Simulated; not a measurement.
# Zn₀.₆₆₇Cd₀.₃₃₃S: bonds in an alloy

A wurtzite-type alloy, Zn₀.₆₆₇Cd₀.₃₃₃S, in a cell of 36 atoms. Computed with PBE (a plane-wave cutoff of 420 eV and 2 × 2 × 3 k-points). The mixed sites were filled at random, and cell and atoms were relaxed.

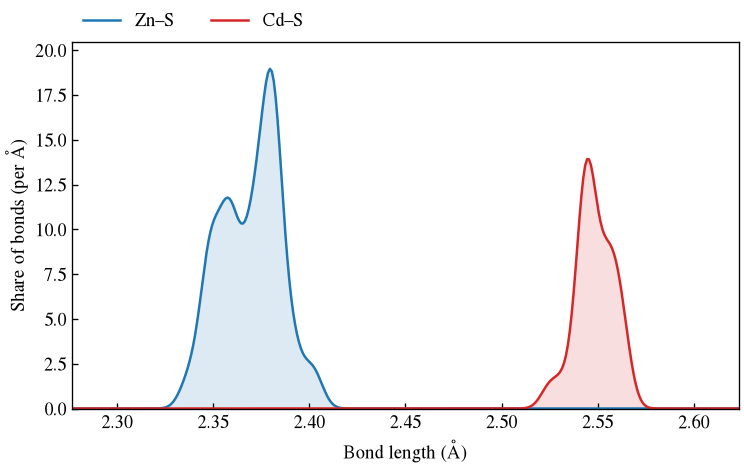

Zn–S bonds average 2.370 Å and Cd–S bonds 2.548 Å. That is a difference of 0.18 Å between atoms that share one kind of site, so the atoms round them have to move. The mean over all bonds is 2.429 Å. The curves are smoothed by 0.005 Å.

Cost of the run (cell relaxation, PBE, Zn2CdS3, 36 atoms, k-mesh 2×2×3, cutoff 420 eV): 3.1 min of wall time on 4 threads of Arm Neoverse V2, shared host.
